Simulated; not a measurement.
# Phonons of P (Cmce, 4 atoms in the cell) against volume, part 2 of 3

Wanted: Grüneisen parameters and pressure coefficients of the modes of P (Cmce, 4 atoms in the cell).

DFT PBE+D3(BJ), scalar-relativistic, plane waves, PAW; PAW set soft_1.

So far: The structure; Relaxation.

## 2. Relaxation (continued)

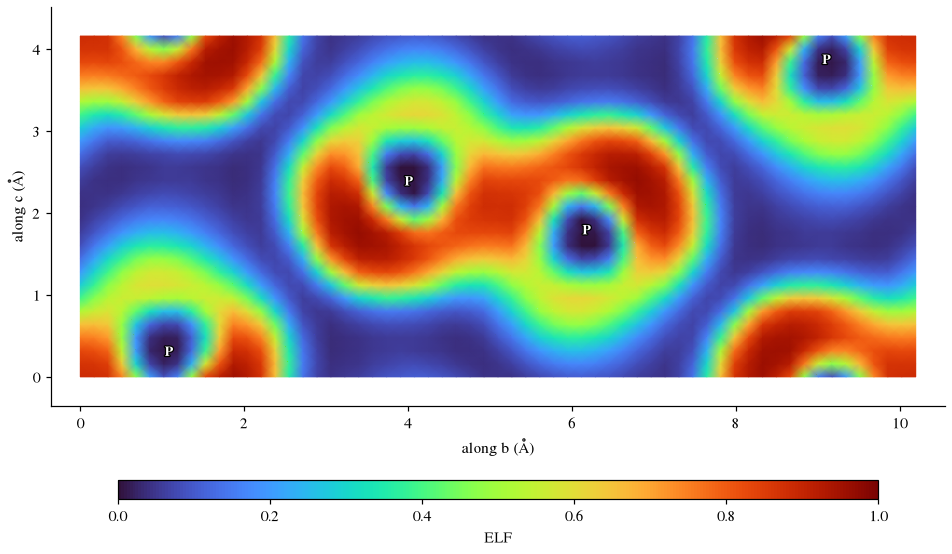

ELF in the bc plane of the conventional cell at fractional x = 0.000, with atoms of P within 0.2 Å of it. It is the smooth field of the valence electrons, not physical close to the nuclei.

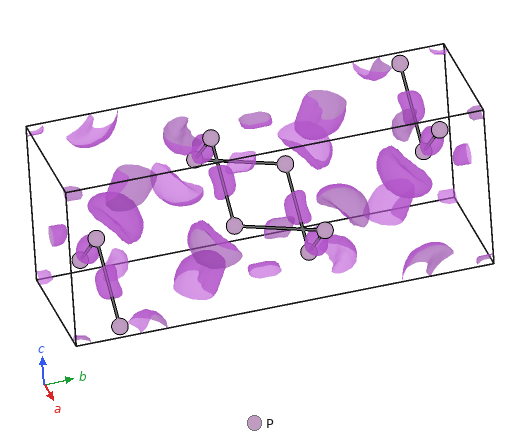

Surface of ELF = 0.85.

In this step the volume went from 19.03 to 17.61 Å³/atom.

## 3. Bringing the structure to rest

The relaxation is repeated from its end, on the mesh and smearing that suit the cell and gap now reached.

File input.yaml:

```yaml
crystal:
  lattice:
    - [1.6611301645, -5.0978980724, 0.0]
    - [1.6611301645, 5.0978980724, 0.0]
    - [0.0, 0.0, 4.1591560305]
  atoms:
    - { symbol: P, position: [0.893556734, 0.106443266, 0.0716418439] }
    - { symbol: P, position: [0.606443266, 0.393556734, 0.5716418439] }
    - { symbol: P, position: [0.106443266, 0.893556734, 0.9283581561] }
    - { symbol: P, position: [0.393556734, 0.606443266, 0.4283581561] }
kpoints:
  mp_grid: { grid: [14, 14, 10] }
hamiltonian:
  xc: pbe
  dispersion: d3bj
  pseudopotentials: { kind: paw, paw: { folder: soft_1 } }
scf:
  occupations: { method: gaussian, width: 0.1 }
output:
  forces: true
  stress: true
  eigenvalues: true
relax:
  adjacent_minimum: "off"
  f_tol: 0.005
  max_steps: 80
  cell: { stress_tol: 0.05 }
```

On the command line:

```console
$ dft run input.yaml --threads 4 --pin off --max-ram 16384MiB --backend cpu --events-out ev --progress --plain --runs-dir out
```

Numbers of over 12 decimals in the logs are rounded to 6 here.

The program printed:

```text
[...]
Crystal: 4 atoms, lattice volume = 70.442 Å³
Basis set: ecut = 420 eV, 1373 PW (Γ), exchange–correlation on 72×72×60 points (8 copies of the dense FFT grid, shifted against one another)
Bands: 14, of which v1, the nominal top of the filled ones, is band 10 counted from 1 (9 counted from 0)
Symmetry: 8 space group operations
[...]
k-points: 342 of 1960
[...]
cell:  # Å, volume = 70.5165 Å³
    - [1.661739, -5.096491, -1.2330600394311395e-19]
    - [1.661739, 5.096491, -1.2330600394310538e-19]
    - [-3.0873493291310344e-19, 0, 4.163192]
  atoms:
    - { symbol: P, position: [0.893585, 0.106415, 0.071814] }
    - { symbol: P, position: [0.606415, 0.393585, 0.571814] }
    - { symbol: P, position: [0.106415, 0.893585, 0.928186] }
    - { symbol: P, position: [0.393585, 0.606415, 0.428186] }
[key lines of the parts left out:]
SCF converged after 4 iterations
Free energy (F): -3024.158181 eV
Fermi energy:    8.533601 eV
P = ⅓ Tr σ = -0.0023 GPa (-0.023 kbar)
```

The job ended after 11 s (4 threads of Intel Xeon 6975P-C (Granite Rapids), shared host; peak memory 0.68 GiB; 40 s of CPU time).

Little changed from the start: no atom moved by 0.005 Å and no cell edge by 0.1 %.

Numbers from this step:

* pressure: -0.002348 GPa
* volume per atom: 17.63 Å³

In this step the volume went from 17.61 to 17.63 Å³/atom.

## 4. Tight relaxation

Phonons need small forces and stress, so the relaxation is finished with tight tolerances on 16×16×12 k points.

File input.yaml:

```yaml
crystal:
  lattice:
    - [1.6617393769, -5.0964912499, 0.0]
    - [1.6617393769, 5.0964912499, 0.0]
    - [0.0, 0.0, 4.1631923519]
  atoms:
    - { symbol: P, position: [0.8935851553, 0.1064148447, 0.0718141844] }
    - { symbol: P, position: [0.6064148447, 0.3935851553, 0.5718141844] }
    - { symbol: P, position: [0.1064148447, 0.8935851553, 0.9281858156] }
    - { symbol: P, position: [0.3935851553, 0.6064148447, 0.4281858156] }
kpoints:
  mp_grid: { grid: [16, 16, 12] }
hamiltonian:
  xc: pbe
  dispersion: d3bj
  pseudopotentials: { kind: paw, paw: { folder: soft_1 } }
scf:
  occupations: { method: methfessel_paxton, width: 0.2 }
output:
  forces: true
  stress: true
  eigenvalues: true
relax:
  adjacent_minimum: "off"
  f_tol: 0.001
  max_steps: 60
  cell: { stress_tol: 0.01 }
```

The program printed:

```text
[...]
Crystal: 4 atoms, lattice volume = 70.516 Å³
Basis set: ecut = 420 eV, 1381 PW (Γ), exchange–correlation on 72×72×60 points (8 copies of the dense FFT grid, shifted against one another)
Bands: 14, of which v1, the nominal top of the filled ones, is band 10 counted from 1 (9 counted from 0)
Symmetry: 8 space group operations
[...]
k-points: 511 of 3072
[...]
--- Relaxed structure (5 steps of the walk, 5 accepted, 1 SCFs on fresh bases) ---
[...]
cell:  # Å, volume = 70.5767 Å³
    - [1.661179, -5.098290, 0.0]
    - [1.661179, 5.098290, 0.0]
    - [0.0, 0.0, 4.166682]
  atoms:
    - { symbol: P, position: [0.893636, 0.106364, 0.071951] }
    - { symbol: P, position: [0.606364, 0.393636, 0.571951] }
    - { symbol: P, position: [0.106364, 0.893636, 0.928049] }
    - { symbol: P, position: [0.393636, 0.606364, 0.428049] }
[key lines of the parts left out:]
SCF converged after 7 iterations
Free energy (F): -3024.157271 eV
Fermi energy:    8.541010 eV
P = ⅓ Tr σ = 0.0009 GPa (0.009 kbar)
```

Wall time 22 s (4 threads); peak memory 0.8 GiB.

Little changed from the start: no atom moved by 0.005 Å and no cell edge by 0.1 %.

Numbers from this step:

```
pressure        : 8.97e-4 GPa
volume per atom : 17.64 Å³
```

The largest force component left is 0.098 meV/Å and the pressure is 0.001 GPa, within the tolerances set. The cell now holds 17.64 Å³/atom.

## 5. Zone-centre response at rest

The force constants come from the linear response of the density to a displacement.

The modes at rest are the reference of the series.

input.yaml, the sections that differ from step 4:

```yaml
crystal:
  lattice:
    - [1.6611789412, -5.0982899034, 0.0]
    - [1.6611789412, 5.0982899034, 0.0]
    - [0.0, 0.0, 4.1666815519]
  atoms:
    - { symbol: P, position: [0.8936359544, 0.1063640456, 0.0719509599] }
    - { symbol: P, position: [0.6063640456, 0.3936359544, 0.5719509599] }
    - { symbol: P, position: [0.1063640456, 0.8936359544, 0.9280490401] }
    - { symbol: P, position: [0.3936359544, 0.6063640456, 0.4280490401] }
output:
  eigenvalues: true
phonons:
  method: dfpt
# kpoints, hamiltonian, scf: as in step 4
# relax: removed
```

The program printed:

```text
zone centre: on kpoints.mp_grid the ground state, and the responses unless they are solved on pairs of k-points, stand on 826 of the mesh's 3072 k-points, reduced under 2 symmetry operations, with k and −k counted as one. Each operation leaves every solved displacement unchanged or reverses it
[...]
Crystal: 4 atoms, lattice volume = 70.577 Å³
Basis set: ecut = 420 eV, 1373 PW (Γ), exchange–correlation on 72×72×60 points (8 copies of the dense FFT grid, shifted against one another)
Bands: 14, of which v1, the nominal top of the filled ones, is band 10 counted from 1 (9 counted from 0)
Symmetry: 8 space group operations
k-points: 826 of 3072 (irreducible under 2 space group operations, time reversal used)
[...]
SCF iter   1: F=—  HF=-3024.298066 eV  |F-HF|=—  |Δ(HF+E_count)|=         —  Δρ=3.95e-2  dr2=7.03e-1  ethr=3.10e-3  ⟨swp⟩=7.5  Hψ=193576  notcnv=0
automatic band count: the SCF goes on with 18 bands, as 14 were too few: they end inside the smearing window of the response
[...]
SCF iter   2: F=—  HF=-3024.208700 eV  |F-HF|=—  |Δ(HF+E_count)|=   8.94e-2  S|Δr|=    0.00e0  Δρ=2.39e-2  dr2=2.74e-1  ethr=3.10e-3  ⟨swp⟩=1.0  Hψ=21501  notcnv=0  defer=1
[...]
SCF iter  10: F=-3024.157271 eV  HF=-3024.157271 eV  |F-HF|=4.55e-13  |Δ(HF+E_count)|=    0.00e0  S|Δr|=    0.00e0  Δρ=2.96e-8  dr2=4.74e-13  ethr=1.00e-12  ⟨swp⟩=13.9  Hψ=98042  notcnv=0
SCF 1 converged in 10 iterations: F = -3024.157271 eV  dr2 = 4.74e-13
[...]
DFPT response loops at Γ: preconditioner auto → Kerker (q_TF=auto, 2.211 Å⁻¹) (partly filled bands, converged f_vac=0.000); β = 1.00, the filter's whole step (`scf.mixing.beta` (0.50) is not read by the response loops under this deck's `scf.mixing.preconditioner`; to damp them name `kerker` or `kerker_dos`, under which they read `scf.mixing.beta`, and type it under 1.00, their step now; both keys bind the ground state too); Broyden in place of MSR1
SCF converged after 10 iterations
[...]
Free energy (F): -3024.157271 eV
[...]
Internal energy: -3024.158469 eV  (E = F + TS)
E sigma→0 (E₀):  -3024.157571 eV
Entropy (-TS):   0.001198 eV (0.299 meV/atom)
Fermi energy:    8.541011 eV
[...]
--- Band table (eV; the first three rows and the last of 826) ---
  k-point 0: bands = [... 6 lower, 4.4242, 5.6439, 5.8409, 7.1484, 9.5391, 9.7402, 10.3927, 11.9498, ... 4 higher]
  k-point 1: bands = [... 6 lower, 4.4594, 5.8440, 6.1374, 6.8610, 9.5608, 10.0809, 10.3632, 11.7666, ... 4 higher]
  k-point 2: bands = [... 6 lower, 4.5626, 5.8459, 6.2514, 6.9641, 9.7304, 10.2385, 10.7423, 11.3587, ... 4 higher]
  k-point 825: bands = [... 6 lower, 6.0990, 6.0990, 7.2652, 7.2652, 9.8322, 9.8322, 11.2401, 11.2401, ... 4 higher]
--- Phonons (Γ-DFPT): 3 representative perturbations + reference, on 826 of 3072 k-points (Σ response iterations 9) ---
  k mesh reduced under 2 symmetry operations, with k and −k counted as one. Each operation leaves every solved displacement unchanged or reverses it
  ASR residual: 8.464e-6 → 0.000e0 eV/Å²; symmetrization residual: 8.565e-7 eV/Å²
  pairwise dispersion correction: d3bj (s6 = 1.0, s8 = 0.7875, a1 = 0.4289, a2_bohr = 4.4407), with the weights of each atom's references fixed at the reference crystal's, and the forces and stress that the weights' published response gives there kept as a pressure on the atom's counted neighbours (hamiltonian.dispersion)
  ASR residual per site (eV/Å²): 8.46e-6 8.46e-6 8.46e-6 8.46e-6
  Γ frequencies (cm⁻¹): 0.00 0.00 0.00 89.12 180.97 217.13 364.98 402.37 415.67 421.48 447.72 462.01
  non-analytic LO–TO correction: not included (Born effective charges unavailable; polar crystals: no LO–TO splitting at Γ)
```

Wall time 46 s (4 threads); peak memory 2.7 GiB; 2.8 min of CPU time.

The column dr2 measures how far the density is from self-consistency, as an energy; F and HF (Harris–Foulkes) agree once it is small.

This step gave:

| Item | Value |
| --- | --- |
| sum-rule residual before enforcement | 8.46e-6 eV/Å² |
| point group | mmm |
| highest optical mode at the zone centre (no LO-TO term) | 462.0 cm⁻¹ |
| lowest optical zone-centre mode | 89.12 cm⁻¹ |

Patterns of degenerate modes are one choice out of their space. Modes at Γ:

```tsv
mode	frequency (cm⁻¹)	symmetry
1	0.0	acoustic
2	0.0	acoustic
3	0.0	acoustic
4	89.1	B1u
5	181.0	B1g
6	217.1	B3g
7	365.0	Ag
8	402.4	B3g
9	415.7	Au
10	421.5	B2g
11	447.7	Ag
12	462.0	B2u
```

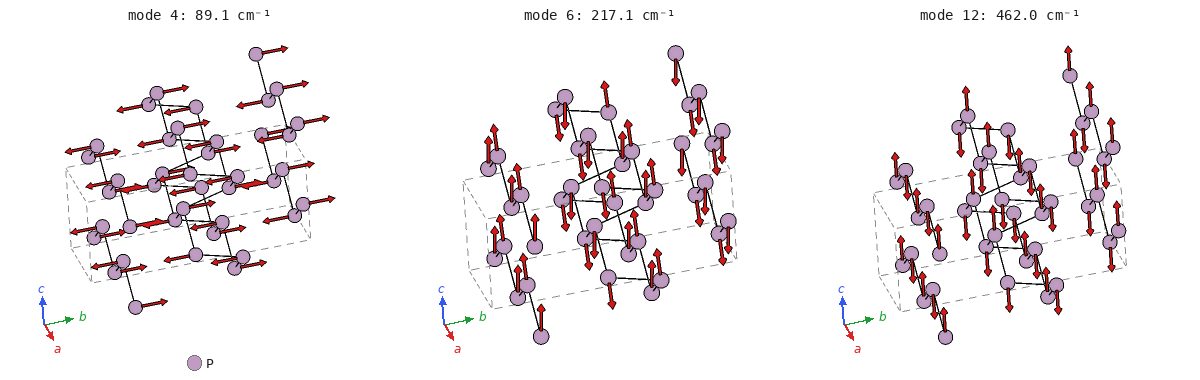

Displacement patterns of modes 4, 6 and 12 at Γ; arrows are exaggerated. 2×1×2 conventional cells are drawn. Some periodic images of atoms are drawn too.

Before it was imposed, the acoustic sum rule was missed by 8.5e-6 eV/Å². Small misses are needed for a sound result but don't prove that mesh and cutoff are converged. The lowest optical mode is real, 89.1 cm⁻¹.

## 6. A member of the series: 1.06 times the volume at rest

The cell is set to 1.06 times the volume at rest, and shape and atoms relax at that volume.

input.yaml, the sections that differ from step 5:

```yaml
crystal:
  lattice:
    - [1.669811988, -5.21608453, 0.0]
    - [1.669811988, 5.21608453, 0.0]
    - [0.0, 0.0, 4.2946217929]
  atoms:
    - { symbol: P, position: [0.8957793563, 0.1042206437, 0.0757345496] }
    - { symbol: P, position: [0.6042206437, 0.3957793563, 0.5757345496] }
    - { symbol: P, position: [0.1042206437, 0.8957793563, 0.9242654504] }
    - { symbol: P, position: [0.3957793563, 0.6042206437, 0.4242654504] }
output:
  forces: true
  stress: true
  eigenvalues: true
relax:
  adjacent_minimum: "off"
  f_tol: 0.001
  max_steps: 60
  cell: { stress_tol: 0.01, fix: [volume] }
# kpoints, hamiltonian, scf: as in step 5
# phonons: removed
```

The program printed:

```text
[...]
Crystal: 4 atoms, lattice volume = 74.811 Å³
Basis set: ecut = 420 eV, 1459 PW (Γ), exchange–correlation on 80×80×60 points (8 copies of the dense FFT grid, shifted against one another)
Bands: 14, of which v1, the nominal top of the filled ones, is band 10 counted from 1 (9 counted from 0)
Symmetry: 8 space group operations
[...]
k-points: 511 of 3072
[...]
--- Relaxed structure (5 steps of the walk, 5 accepted, 1 SCFs on fresh bases) ---
[...]
cell:  # Å, volume = 74.8113 Å³
    - [1.658651, -5.229121, 0.0]
    - [1.658651, 5.229121, 0.0]
    - [0.0, 0.0, 4.312741]
  atoms:
    - { symbol: P, position: [0.896901, 0.103099, 0.077418] }
    - { symbol: P, position: [0.603099, 0.396901, 0.577418] }
    - { symbol: P, position: [0.103099, 0.896901, 0.922582] }
    - { symbol: P, position: [0.396901, 0.603099, 0.422582] }
[key lines of the parts left out:]
SCF converged after 5 iterations
Free energy (F): -3024.138113 eV
Fermi energy:    7.880776 eV
P = ⅓ Tr σ = -1.3496 GPa (-13.496 kbar)
```

It took 22 s on 4 threads; peak memory 0.84 GiB.

Step by step:

```tsv
step	energy less that of the first step (eV)	largest force component (eV/Å)	pressure (GPa)	volume (Å³)
1	0.0000	0.1213	-2.46	74.81
2	-0.0037	0.0819	-1.80	74.81
3	-0.0048	0.0110	-1.37	74.81
4	-0.0049	0.0068	-1.34	74.81
5	-0.0050	0.0008	-1.35	74.81
6*	-0.0050	0.0008	-1.35	74.81
```

Relaxation steps marked * repeat the geometry before them on a plane-wave basis chosen anew for their cell, so energy and pressure can jump there.

The run keeps the 8 symmetry operations that it works with, so distortions that break them were not tested.

```tsv
conventional cell, symmetrised	before	after	change
a (Å)	3.340	3.317	-0.7 %
b (Å)	10.432	10.458	+0.2 %
c (Å)	4.295	4.313	+0.4 %
volume (Å³/atom)	18.70	18.70	+0.0 %
```

The atoms that moved most (Å, as changes of fractional coordinates times the final cell):

```tsv
atom	dx	dy	dz	length
P1	0.000	-0.012	0.007	0.014
P3	0.000	0.012	-0.007	0.014
P4	0.000	-0.012	-0.007	0.014
P2	0.000	0.012	0.007	0.014
```

Numbers from this step:

```
pressure        : -1.350 GPa
volume per atom : 18.70 Å³
```

The largest force component left is 0.79 meV/Å, at a pressure of -1.35 GPa.

## 7. Modes of this member: 1.06 times the volume at rest

The zone-centre modes follow for 1.06 times the volume at rest.

input.yaml, the sections that differ from step 6:

```yaml
crystal:
  lattice:
    - [1.6586512351, -5.2291212052, 0.0]
    - [1.6586512351, 5.2291212052, 0.0]
    - [0.0, 0.0, 4.3127405693]
  atoms:
    - { symbol: P, position: [0.8969010229, 0.1030989771, 0.0774180246] }
    - { symbol: P, position: [0.6030989771, 0.3969010229, 0.5774180246] }
    - { symbol: P, position: [0.1030989771, 0.8969010229, 0.9225819754] }
    - { symbol: P, position: [0.3969010229, 0.6030989771, 0.4225819754] }
output:
  eigenvalues: true
phonons:
  method: dfpt
# kpoints, hamiltonian, scf: as in step 6
# relax: removed
```

The program printed:

```text
[...]
Crystal: 4 atoms, lattice volume = 74.811 Å³
Basis set: ecut = 420 eV, 1467 PW (Γ), exchange–correlation on 80×80×60 points (8 copies of the dense FFT grid, shifted against one another)
Bands: 14, of which v1, the nominal top of the filled ones, is band 10 counted from 1 (9 counted from 0)
Symmetry: 8 space group operations
k-points: 826 of 3072 (irreducible under 2 space group operations, time reversal used)
[...]
SCF iter   1: F=—  HF=-3024.285941 eV  |F-HF|=—  |Δ(HF+E_count)|=         —  Δρ=3.89e-2  dr2=7.36e-1  ethr=3.10e-3  ⟨swp⟩=7.5  Hψ=193718  notcnv=0
[...]
SCF iter  10: F=-3024.138113 eV  HF=-3024.138113 eV  |F-HF|=0.00e0  |Δ(HF+E_count)|=  1.18e-11  S|Δr|=    0.00e0  Δρ=3.16e-8  dr2=1.62e-12  ethr=1.00e-12  ⟨swp⟩=13.4  Hψ=96048  notcnv=0
SCF 1 converged in 10 iterations: F = -3024.138113 eV  dr2 = 1.62e-12
[...]
SCF converged after 10 iterations
[...]
Free energy (F): -3024.138113 eV
[...]
Internal energy: -3024.139047 eV  (E = F + TS)
E sigma→0 (E₀):  -3024.138346 eV
Entropy (-TS):   0.000934 eV (0.234 meV/atom)
Fermi energy:    7.880776 eV
[...]
--- Band table (eV; the first three rows and the last of 826) ---
  k-point 0: bands = [... 6 lower, 3.8170, 4.9477, 5.2665, 6.4829, 8.6241, 8.9975, 9.7364, 10.9829, ... 4 higher]
  k-point 1: bands = [... 6 lower, 3.8481, 5.2606, 5.3379, 6.1906, 8.7936, 9.1859, 9.6910, 10.8648, ... 4 higher]
  k-point 2: bands = [... 6 lower, 3.9399, 5.2372, 5.5817, 6.0770, 9.0105, 9.5361, 9.7672, 10.5930, ... 4 higher]
  k-point 825: bands = [... 6 lower, 5.2658, 5.2658, 6.3355, 6.3355, 9.1924, 9.1924, 10.3844, 10.3844, ... 4 higher]
[...]
ASR residual: 8.413e-6 → 0.000e0 eV/Å²; symmetrization residual: 7.856e-7 eV/Å²
[...]
ASR residual per site (eV/Å²): 8.41e-6 8.41e-6 8.41e-6 8.41e-6
[...]
```

Elapsed: 45 s, on 4 threads; peak memory 2.9 GiB.

Numbers from this step:

- sum-rule residual before enforcement: 8.41e-6 eV/Å²
- highest optical mode at the zone centre (no LO-TO term): 461.9 cm⁻¹
- lowest optical zone-centre mode: 102.0 cm⁻¹

Patterns of degenerate modes are one choice out of their space. Modes at Γ:

```tsv
mode	frequency (cm⁻¹)	symmetry
1	0.0	acoustic
2	0.0	acoustic
3	0.0	acoustic
4	102.0	B1u
5	183.8	B1g
6	219.5	B3g
7	351.8	Ag
8	409.8	B3g
9	414.5	Au
10	421.9	B2g
11	448.5	Ag
12	461.9	B2u
```

The lowest optical mode is real, 102 cm⁻¹, and the highest lies at 461.9 cm⁻¹.

## 8. A member of the series: 0.9 times the volume at rest

The cell is set to 0.9 times the volume at rest, and shape and atoms relax at that volume.

input.yaml, the sections that differ from step 7:

```yaml
crystal:
  lattice:
    - [1.6598331068, -4.9336891405, 0.0]
    - [1.6598331068, 4.9336891405, 0.0]
    - [0.0, 0.0, 3.8782656909]
  atoms:
    - { symbol: P, position: [0.8898263413, 0.1101736587, 0.0611704698] }
    - { symbol: P, position: [0.6101736587, 0.3898263413, 0.5611704698] }
    - { symbol: P, position: [0.1101736587, 0.8898263413, 0.9388295302] }
    - { symbol: P, position: [0.3898263413, 0.6101736587, 0.4388295302] }
output:
  forces: true
  stress: true
  eigenvalues: true
relax:
  adjacent_minimum: "off"
  f_tol: 0.001
  max_steps: 60
  cell: { stress_tol: 0.01, fix: [volume] }
# kpoints, hamiltonian, scf: as in step 7
# phonons: removed
```

The program printed:

```text
[...]
Crystal: 4 atoms, lattice volume = 63.519 Å³
Basis set: ecut = 420 eV, 1261 PW (Γ), exchange–correlation on 72×72×54 points (8 copies of the dense FFT grid, shifted against one another)
Bands: 14, of which v1, the nominal top of the filled ones, is band 10 counted from 1 (9 counted from 0)
Symmetry: 8 space group operations
[...]
k-points: 511 of 3072
[...]
--- Relaxed structure (6 steps of the walk, 6 accepted, 1 SCFs on fresh bases) ---
[...]
cell:  # Å, volume = 63.5190 Å³
    - [1.674317, -4.935310, 0]
    - [1.674317, 4.935310, 0]
    - [0, 0, 3.843453]
  atoms:
    - { symbol: P, position: [0.888879, 0.111121, 0.058288] }
    - { symbol: P, position: [0.611121, 0.388879, 0.558288] }
    - { symbol: P, position: [0.111121, 0.888879, 0.941712] }
    - { symbol: P, position: [0.388879, 0.611121, 0.441712] }
[key lines of the parts left out:]
SCF converged after 5 iterations
Free energy (F): -3024.091319 eV
Fermi energy:    9.916839 eV
P = ⅓ Tr σ = 3.2845 GPa (32.845 kbar)
```

The job ended after 23 s (4 threads; peak memory 0.77 GiB; 90 s of CPU time).

Step by step:

```tsv
step	energy less that of the first step (eV)	largest force component (eV/Å)	pressure (GPa)	volume (Å³)
1	0.0000	0.1514	4.78	63.52
2	-0.0043	0.0837	4.01	63.52
3	-0.0062	0.0164	3.44	63.52
4	-0.0063	0.0218	3.22	63.52
5	-0.0066	0.0012	3.29	63.52
6	-0.0066	0.0003	3.28	63.52
7*	-0.0066	0.0003	3.28	63.52
```

Relaxation steps marked * repeat the geometry before them on a plane-wave basis chosen anew for their cell, so energy and pressure can jump there.

The run keeps the 8 symmetry operations that it works with, so distortions that break them were not tested.

```tsv
conventional cell, symmetrised	before	after	change
a (Å)	3.320	3.349	+0.9 %
b (Å)	9.867	9.871	+0.0 %
c (Å)	3.878	3.843	-0.9 %
volume (Å³/atom)	15.88	15.88	-0.0 %
```

The atoms that moved most (Å, as changes of fractional coordinates times the final cell):

```tsv
atom	dx	dy	dz	length
P3	0.000	-0.009	0.011	0.014
P2	0.000	-0.009	-0.011	0.014
P1	0.000	0.009	-0.011	0.014
P4	0.000	0.009	0.011	0.014
```

Final coordinates:

```xyz
4
Lattice="1.6743 -4.9353 0.0000 1.6743 4.9353 0.0000 0.0000 0.0000 3.8435" Properties=species:S:1:pos:R:3 pbc="T T T"
P     1.6743   -3.8385    0.2240
P     1.6743   -1.0968    2.1458
P     1.6743    3.8385    3.6194
P     1.6743    1.0968    1.6977
```

This step gave:

```yaml
pressure: 3.285 GPa
volume_per_atom: 15.88 Å³
```

The largest force component left is 0.32 meV/Å, at a pressure of 3.28 GPa.

(Part 2 of 3 ends here.)

[Logs are printed without paths, hosts, clocks, repeated set-up lines and the standing remarks that a program may print on its own settings, such as how far it seeks lower states.]

[Hosts, paths, dates, database ids (printed as entryN), source tags and the programs' standing remarks are cut or masked in the printed files.]
